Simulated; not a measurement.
# TiO2: the cell at several levels of theory, part 3 of 3

Plane waves.

**4. Relaxation with PBEsol**

Start: the result of step 2.

Input file input.yaml:

```yaml
crystal:
  lattice:
    - [4.8552344192, 0.0, -0.0196577601]
    - [0.0, 4.9052191295, 0.0]
    - [-0.8907979812, 0.0, 5.0262941108]
  atoms:
    - { symbol: Ti, position: [0.2756319887, 0.4417784005, 0.7175130939] }
    - { symbol: Ti, position: [0.7243680113, 0.9417784005, 0.7824869061] }
    - { symbol: Ti, position: [0.7243680113, 0.5582215995, 0.2824869061] }
    - { symbol: Ti, position: [0.2756319887, 0.0582215995, 0.2175130939] }
    - { symbol: O, position: [0.4501167368, 0.7413325283, 0.9556901393] }
    - { symbol: O, position: [0.5498832632, 0.2413325283, 0.5443098607] }
    - { symbol: O, position: [0.5498832632, 0.2586674717, 0.0443098607] }
    - { symbol: O, position: [0.4501167368, 0.7586674717, 0.4556901393] }
    - { symbol: O, position: [0.0606874356, 0.3186720294, 0.35667749] }
    - { symbol: O, position: [0.9393125644, 0.8186720294, 0.14332251] }
    - { symbol: O, position: [0.9393125644, 0.6813279706, 0.64332251] }
    - { symbol: O, position: [0.0606874356, 0.1813279706, 0.85667749] }
kpoints:
  mp_grid: { grid: [6, 6, 6] }
hamiltonian:
  xc: pbesol
scf:
  occupations: { method: fermi_dirac, width: 0.02 }
relax:
  f_tol: 0.005
  cell: {}
output:
  write_density: true
  write_potential: true
  elf: true
  volumetric_format: npy
```

The program printed:

```text
Engine: dft, x86_64-unknown-linux-gnu
Pseudopotentials: kind: paw
Pseudopotential: Ti, paw, valence charge 12, recommended cutoff 420 eV (normal), Ti.paw
Pseudopotential: O, paw, valence charge 6, recommended cutoff 420 eV (normal), O.paw
Functional definition: PBEsol
  exchange = pbesol_x
  correlation = pbesol_c
Crystal: 12 atoms, lattice volume = 119.620 Å³
Basis set: ecut = 420 eV, 2345 PW (Γ), exchange–correlation on 72×72×72 points (8 copies of the dense FFT grid, shifted against one another)
Bands: 60, of which v1, the nominal top of the filled ones, is band 48 counted from 1 (47 counted from 0)
Symmetry: 4 space group operations
Space group: P21/c (ITA 14), of the structure as read, at distance tolerance 4.9e-5 Å
k-points: 80 of 216
Non-local potential: Ti, projectors of the file, l = 0: 3, l = 1: 2, l = 2: 3, l = 3: 1
Non-local potential: O, projectors of the file, l = 0: 2, l = 1: 2, l = 2: 1
PAW form: soft (Blöchl's): semilocal exchange-correlation on the pseudo side does not see the compensation charge
PAW frozen core: Ti, regenerated for the run's functional, and the local potential with it (the file was generated under x = pbe(κ = 0.804, μ = 0.2195149727645171), c = pbe(β = 0.06672455060314922))
PAW frozen core: O, regenerated for the run's functional, and the local potential with it (the file was generated under x = pbe(κ = 0.804, μ = 0.2195149727645171), c = pbe(β = 0.06672455060314922))
PAW one-centre angular grid: Ti, 590 points (default); XC on 64 Gauss nodes
PAW one-centre angular grid: O, 110 points (default); XC on 64 Gauss nodes
Initial density: superposition of atomic densities (neutral atoms: chi_scale 0, normalization atom), corrected by the library's trained network
Initial wavefunctions: pseudopotential atomic-orbital guess
Functional: x = pbesol(κ = 0.804, μ = 0.12345679012345678), c = pbesol(β = 0.046)
SCF iter   1: F=—  HF=-14399.153021 eV  |F-HF|=—  |Δ(HF+E_count)|=         —  Δρ=2.42e-2  dr2=6.29e-1  ethr=1.77e-3  ⟨swp⟩=6.0  Hψ=18139  notcnv=0
preconditioner: auto → Resta (q_TF=auto, 2.630 Å⁻¹)  ε∞=9.0  [insulator: Δε(μ)=2.092 eV  Ē_g=9.592 eV  σ=0.020 eV  W_gap=1.00  n_scr=32 (ndim 8)  ℏωp=27.2 eV  f_vac=0.026  D(μ)=0.00/eV (n_scr^D=0)  ε∞_Penn≈9.0]
SCF iter   2: F=—  HF=-14399.069334 eV  |F-HF|=—  |Δ(HF+E_count)|=   8.37e-2  Δρ=1.31e-2  dr2=1.83e-1  ethr=6.55e-4  ⟨swp⟩=2.1  Hψ=8372  notcnv=0  defer=532
SCF iter   3: F=—  HF=-14399.038715 eV  |F-HF|=—  |Δ(HF+E_count)|=   3.06e-2  Δρ=3.24e-3  dr2=7.79e-3  ethr=1.91e-4  ⟨swp⟩=2.2  Hψ=6638  notcnv=0  defer=532
SCF iter   4: F=—  HF=-14399.038446 eV  |F-HF|=—  |Δ(HF+E_count)|=   2.69e-4  Δρ=8.68e-4  dr2=9.14e-4  ethr=8.11e-6  ⟨swp⟩=2.0  Hψ=8236  notcnv=0  defer=532
SCF iter   5: F=—  HF=-14399.037811 eV  |F-HF|=—  |Δ(HF+E_count)|=   6.35e-4  Δρ=4.72e-4  dr2=1.92e-4  ethr=9.52e-7  ⟨swp⟩=2.0  Hψ=6151  notcnv=0  defer=532
SCF iter   6: F=—  HF=-14399.038111 eV  |F-HF|=—  |Δ(HF+E_count)|=   3.00e-4  Δρ=1.09e-4  dr2=2.03e-5  ethr=2.00e-7  ⟨swp⟩=2.0  Hψ=6398  notcnv=0  defer=532
SCF iter   7: F=—  HF=-14399.038345 eV  |F-HF|=—  |Δ(HF+E_count)|=   2.34e-4  Δρ=7.40e-5  dr2=6.46e-6  ethr=2.12e-8  ⟨swp⟩=3.0  Hψ=8979  notcnv=0  defer=532
SCF iter   8: F=—  HF=-14399.038345 eV  |F-HF|=—  |Δ(HF+E_count)|=   4.01e-7  Δρ=1.63e-5  dr2=3.41e-7  ethr=6.73e-9  ⟨swp⟩=2.0  Hψ=5994  notcnv=0  defer=532
SCF iter   9: F=-14399.038345 eV  HF=-14399.038345 eV  |F-HF|=1.62e-9  |Δ(HF+E_count)|=   7.12e-8  Δρ=2.83e-6  dr2=1.24e-8  ethr=1.04e-10  ⟨swp⟩=10.9  Hψ=50666  notcnv=0
SCF 1 converged in 9 iterations: F = -14399.038345 eV  dr2 = 1.24e-8
relax step   1: F+E_penalty+E_count = -14399.03834516 eV  Δ(F+E_penalty+E_count) = +0.000e0 eV  max|allowed force component| = 8.403e-2 eV/Å  Δτ_max = 0.0000 Å  P = -7.576 GPa  Ω = 119.620 Å³  (9 SCF iters, dr2 threshold 1.00e-7 eV, accepted)
[... from here on, the SCF cycles and remarks between the steps are left out ...]
relax step   2: F+E_penalty+E_count = -14399.14313387 eV  Δ(F+E_penalty+E_count) = -1.048e-1 eV  max|allowed force component| = 9.474e-2 eV/Å  Δτ_max = 0.0126 Å  P = -1.971 GPa  Ω = 116.600 Å³  energy of the carried Pulay correction = +1.625e-2 eV  (7 SCF iters, dr2 threshold 1.20e-6 eV, accepted)
relax step   3: F+E_penalty+E_count = -14399.16110818 eV  Δ(F+E_penalty+E_count) = -1.797e-2 eV  max|allowed force component| = 8.884e-2 eV/Å  Δτ_max = 0.0108 Å  P = +0.455 GPa  Ω = 115.377 Å³  energy of the carried Pulay correction = +2.295e-2 eV  (6 SCF iters, dr2 threshold 1.20e-6 eV, accepted)
relax step   4: F+E_penalty+E_count = -14399.16535899 eV  Δ(F+E_penalty+E_count) = -4.251e-3 eV  max|allowed force component| = 3.965e-1 eV/Å  Δτ_max = 0.0582 Å  P = -0.787 GPa  Ω = 114.750 Å³  energy of the carried Pulay correction = +2.640e-2 eV  (7 SCF iters, dr2 threshold 1.09e-6 eV, accepted)
relax step   5: F+E_penalty+E_count = -14399.17913603 eV  Δ(F+E_penalty+E_count) = -1.378e-2 eV  max|allowed force component| = 3.886e-2 eV/Å  Δτ_max = 0.0141 Å  P = +0.006 GPa  Ω = 114.785 Å³  energy of the carried Pulay correction = +2.621e-2 eV  (6 SCF iters, dr2 threshold 1.20e-6 eV, accepted)
relax step   6: F+E_penalty+E_count = -14399.18135631 eV  Δ(F+E_penalty+E_count) = -2.220e-3 eV  max|allowed force component| = 2.242e-2 eV/Å  Δτ_max = 0.0316 Å  P = -0.033 GPa  Ω = 114.687 Å³  energy of the carried Pulay correction = +2.676e-2 eV  (7 SCF iters, dr2 threshold 9.44e-8 eV, accepted)
relax step   7: F+E_penalty+E_count = -14399.18170320 eV  Δ(F+E_penalty+E_count) = -3.469e-4 eV  max|allowed force component| = 1.597e-3 eV/Å  Δτ_max = 0.0048 Å  P = +0.001 GPa  Ω = 114.666 Å³  energy of the carried Pulay correction = +2.687e-2 eV  (6 SCF iters, dr2 threshold 8.17e-8 eV, accepted)
relax step   8: F+E_penalty+E_count = -14399.16068732 eV  Δ(F+E_penalty+E_count) = +2.102e-2 eV  max|allowed force component| = 2.186e-3 eV/Å  Δτ_max = 0.0000 Å  P = -0.347 GPa  Ω = 114.666 Å³  stress off target by 3.85e-1 GPa  SCF on the basis re-selected at this cell (its energy is not comparable with the rows above)  (8 SCF iters)
relax step   9: F+E_penalty+E_count = -14399.16197344 eV  Δ(F+E_penalty+E_count) = -1.286e-3 eV  max|allowed force component| = 7.984e-4 eV/Å  Δτ_max = 0.0031 Å  P = -0.016 GPa  Ω = 114.473 Å³  energy of the carried Pulay correction = +1.056e-3 eV  (5 SCF iters, dr2 threshold 3.70e-7 eV, accepted)
relax step  10: F+E_penalty+E_count = -14399.16090856 eV  Δ(F+E_penalty+E_count) = +1.065e-3 eV  max|allowed force component| = 8.001e-4 eV/Å  Δτ_max = 0.0000 Å  P = -0.025 GPa  Ω = 114.473 Å³  stress off target by 2.95e-2 GPa  SCF on the basis re-selected at this cell (its energy is not comparable with the rows above)  (7 SCF iters)
basis re-selected at this cell: Δ(F+E_penalty+E_count) = +1.065e-3 eV, ΔP = -0.009 GPa vs the last step (what re-selecting the basis moved, of the pressure what is left beyond the Pulay correction that the steps carried, after the strain that the cell walked since its last selection, with what the two solves' SCF thresholds leave and, on support functions, any second-order correction that the steps lacked; it is no measure of the basis error at this ecutwfc). This SCF's stress stands 2.95e-2 GPa from its target on what of the cell is left free (relax.cell.stress_tol is 5.00e-2 GPa) and its largest allowed force component is 8.00e-4 eV/Å (relax.f_tol is 5.00e-3 eV/Å): within both
SCF converged after 7 iterations
Free energy (F): -14399.160909 eV
Harris-Foulkes:  -14399.160909 eV  (|F-HF|=1.09e-11)
Internal energy: -14399.160909 eV  (E = F + TS)
E sigma→0 (E₀):  -14399.160909 eV
Fermi energy:    11.551732 eV
--- Per-component energies (eV) ---
  E_band       = -644.363839
  E_kinetic    = 2494.859478
  E_local      = -5635.587537  (includes V_loc(G=0)·N_el)
  E_nonlocal   = 402.489120
  E_hartree    = 2144.352393
  E_xc         = -976.763683
  E_vxc        = -1243.670247  (∫ρ·V_xc dr)
  E_paw        = -5298.420763  (= ΣΔE_a)
  E_vpaw       = -951.179709  (= ΣTr[D̂ρ^β])
  E_aug_tail   = 0.020247  (compensation charges beyond the density's cutoff)
  E_ewald      = -7530.950004
  E_core_change = 0.839841  (= ΣΔE_core)
  E_smearing   = -0.000000  (= −TS)
  E_closure    = -0.000000  (closes the sum)
  Σ components = -14399.160909   (vs F -14399.160909, Δ=0.00e0)
--- Forces (eV/Å), atoms counted from 1 ---
  atom   1  Ti    -0.00036216     0.00054264    -0.00004212
  atom   2  Ti     0.00036216     0.00054264     0.00004212
  atom   3  Ti     0.00036216    -0.00054264     0.00004212
  atom   4  Ti    -0.00036216    -0.00054264    -0.00004212
  atom   5  O     -0.00080010    -0.00005804    -0.00059559
  atom   6  O      0.00080010    -0.00005804     0.00059559
  atom   7  O      0.00080010     0.00005804     0.00059559
  atom   8  O     -0.00080010     0.00005804    -0.00059559
  atom   9  O     -0.00020538     0.00074150    -0.00022919
  atom  10  O      0.00020538     0.00074150     0.00022919
  atom  11  O      0.00020538    -0.00074150     0.00022919
  atom  12  O     -0.00020538    -0.00074150    -0.00022919
  max |Σ_I F_I| component: 0.00e0 eV/Å
--- Stress (GPa, compression-positive) ---
       -0.026880       0.000000      -0.002939
        0.000000      -0.022152       0.000000
       -0.002939       0.000000      -0.026254
  P = ⅓ Tr σ = -0.0251 GPa (-0.251 kbar)
--- Band table (eV; the first three rows and the last of 80) ---
  k-point 0: bands = ["-45.9000", "-45.8588", "-45.8571", "-45.8547", "-22.4844", "-22.4574", "-22.4311", "-22.3423", "-22.2821", "-22.2346", "-22.2196", "-22.1969", "-22.1872", "-22.1750", "-22.1234", "-22.0905", "-8.2090", "-6.4762", "-6.4201", "-6.1258", "-6.0409", "-6.0314", "-6.0141", "-5.8121", "4.5062", "4.5181", "5.1672", "5.3177", "5.3350", "5.5177", "6.2088", "6.7729", "6.8105", "6.9389", "7.1682", "7.3006", "7.9162", "8.2411", "8.2739", "8.3897", "8.6260", "9.1013", "9.1277", "9.3077", "9.7377", "9.7754", "10.4047", "10.4224", "12.8797", "12.9380", "13.3806", "13.4771", "13.6469", "13.8449", "14.0423", "14.3414", "14.4258", "14.6996", "15.1702", "15.1785"]
[... 3 lines left out ...]
--- Relaxed structure (8 steps of the walk, 8 accepted, 2 SCFs on fresh bases) ---
  F+E_penalty+E_count = -14399.16090856 eV   max|allowed force component| = 8.001e-4 eV/Å   (the final SCF, on the basis selected at the relaxed cell)
  cell:  # Å, volume = 114.4731 Å³
    - [4.780525389165069, 0.0, -0.0077871485384506545]
    - [0.0, 4.861353103064559, 0.0]
    - [-0.8652036054609837, 0.0, 4.927140184817985]
  atoms:
    - { symbol: Ti, position: [0.27861070043102376, 0.4450369232778857, 0.7135713534738567] }
    - { symbol: Ti, position: [0.7213892995689762, 0.945036923277886, 0.7864286465261435] }
    - { symbol: Ti, position: [0.7213892995689761, 0.5549630767221143, 0.28642864652614347] }
    - { symbol: Ti, position: [0.27861070043102376, 0.054963076722114236, 0.21357135347385664] }
    - { symbol: O, position: [0.44379934661012166, 0.7413887062202354, 0.9694721191185885] }
    - { symbol: O, position: [0.5562006533898785, 0.24138870622023548, 0.5305278808814117] }
    - { symbol: O, position: [0.5562006533898786, 0.25861129377976455, 0.030527880881411586] }
    - { symbol: O, position: [0.4437993466101216, 0.7586112937797647, 0.4694721191185884] }
    - { symbol: O, position: [0.0652053373095324, 0.3278538122780594, 0.34665680784418196] }
    - { symbol: O, position: [0.9347946626904675, 0.8278538122780593, 0.15334319215581801] }
    - { symbol: O, position: [0.9347946626904676, 0.6721461877219409, 0.653343192155818] }
    - { symbol: O, position: [0.0652053373095324, 0.17214618772194065, 0.846656807844182] }
```

Run time: 18 s. Hardware: 1 × NVIDIA H100 80GB HBM3 with 2 threads of AMD EPYC 7R13 (Zen 3), shared host; peak host memory 1.4 GiB.

The steps:

| step | energy change (meV/atom) | largest force (eV/Å) | pressure (GPa) | volume (Å³/atom) |
| --- | --- | --- | --- | --- |
| 1 | 0.0 | 0.0840 | -7.58 | 9.968 |
| 2 | -8.7 | 0.0947 | -1.97 | 9.717 |
| 3 | -10.2 | 0.0888 | 0.46 | 9.615 |
| 4 | -10.6 | 0.3965 | -0.79 | 9.563 |
| 5 | -11.7 | 0.0389 | 0.01 | 9.565 |
| 6 | -11.9 | 0.0224 | -0.03 | 9.557 |
| 7 | -11.9 | 0.0016 | 0.00 | 9.555 |
| 8 | -10.2 | 0.0022 | -0.35 | 9.555 |
| 9 | -10.3 | 0.0008 | -0.02 | 9.539 |
| 10 | -10.2 | 0.0008 | -0.03 | 9.539 |

Steps 8, 10 solve the same cell on a plane-wave basis chosen anew, so the energy can jump there without a move.

The table lists every geometry solved, with passes on a fresh basis, whose energies don't compare exactly with the rows above.

|  | before | after | change |
| --- | --- | --- | --- |
| a (Å) | 4.855 | 4.781 | -1.54 % |
| b (Å) | 4.905 | 4.861 | -0.89 % |
| c (Å) | 5.105 | 5.003 | -2.00 % |
| β (°) | 100.282 | 100.053 | -0.23 % |
| volume (Å³/atom) | 9.968 | 9.539 | -4.30 % |
| shortest distance (Å) | 1.868 | 1.866 | -0.14 % |
| space group | P2_1/c | P2_1/c | same |

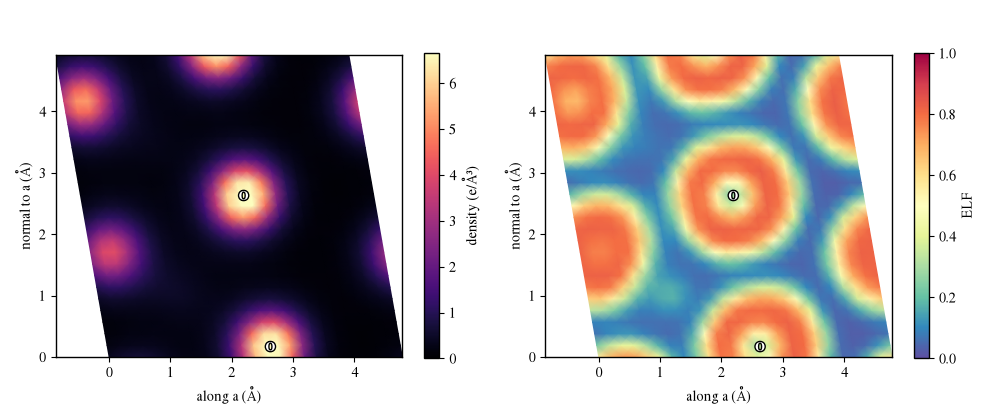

Density (left) and ELF (right) in a lattice plane of the grid's cell (edges 4.78 and 5.00 Å, at 0.241 of the third edge), which holds O. Only atoms in the plane are labelled; the density scale stops at 6.66 e/Å³. Both are smooth fields of the valence electrons: close to the nuclei they are not physical.

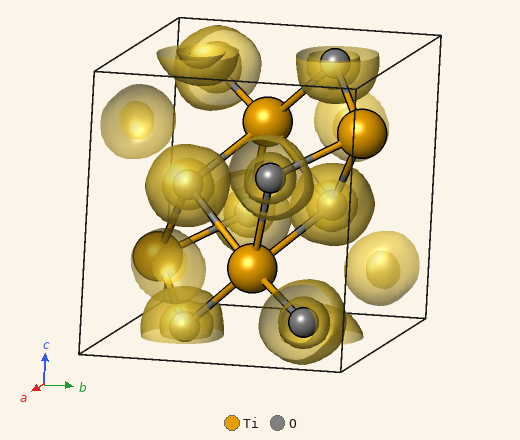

Surface of ELF = 0.78, drawn in one cell.

The highest ELF values outside the cores: 0.84 in the shell around O, 0.6 Å from O.

**5. The cells side by side**

The summary covers parts 1 to 3.

```
 level  a (Å)  b (Å)  c (Å)    β (°)  volume (Å³/atom)  space group  SCF geometries
   PBE  4.855  4.905  5.105  100.282             9.968       P2_1/c              11
r2SCAN  4.804  4.867  5.040   99.870             9.674       P2_1/c               8
PBEsol  4.781  4.861  5.003  100.053             9.539       P2_1/c              10
```

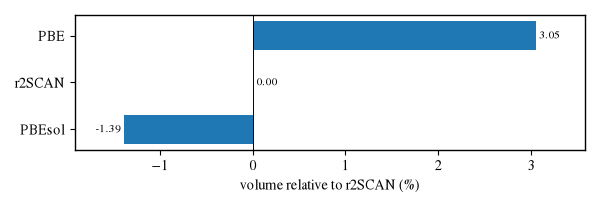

Relaxed volume of each level against r2SCAN.

From the start to the first minimum the volume moved by +2.7 %. The volume runs from PBEsol (least) to PBE (most), a spread of 4.5 %, or 1.5 % in length if all axes shared it alike.
